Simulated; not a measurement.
# Heat capacity of Mg from its phonons

Magnesium (Mg, space group P6₃/mmc, No. 194); a = 3.191 Å and c = 5.101 Å. The phonons behind the curve were computed with PBEsol by density-functional perturbation theory on 3 × 3 × 2 wavevectors (a plane-wave cutoff of 420 eV and 15 × 15 × 8 k-points), at the computed lattice constants.

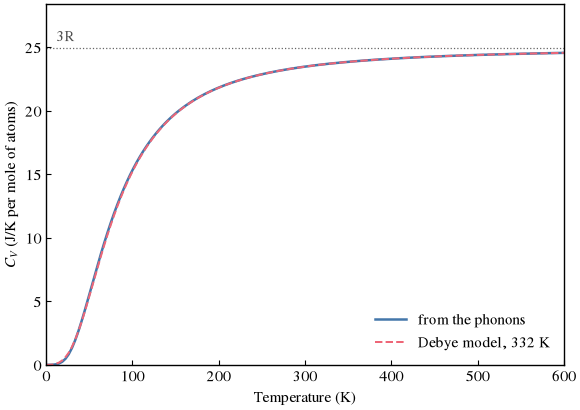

At 300 K the heat capacity is 23.5 J/K per mole of atoms, 94 % of the classical 3R = 24.9. It passes half of the classical value at 82 K. The highest phonon frequency is 256 cm⁻¹, which corresponds to 369 K: far below that temperature the stiffest modes are hardly excited. The dashed line is a Debye model with 332 K, taken from the second moment of the spectrum. It departs most near 64 K, where it is 0.2 J/K lower than the sum over the computed modes. The calculation is harmonic and at constant volume, so a measured heat capacity at constant pressure lies somewhat higher at high temperature.

The run (DFPT phonons, PBEsol, Mg, 2 atoms, k-mesh 15×15×8, cutoff 420 eV, q-mesh 3×3×2) took 74 s on 4 threads of Arm Neoverse V1, shared host.
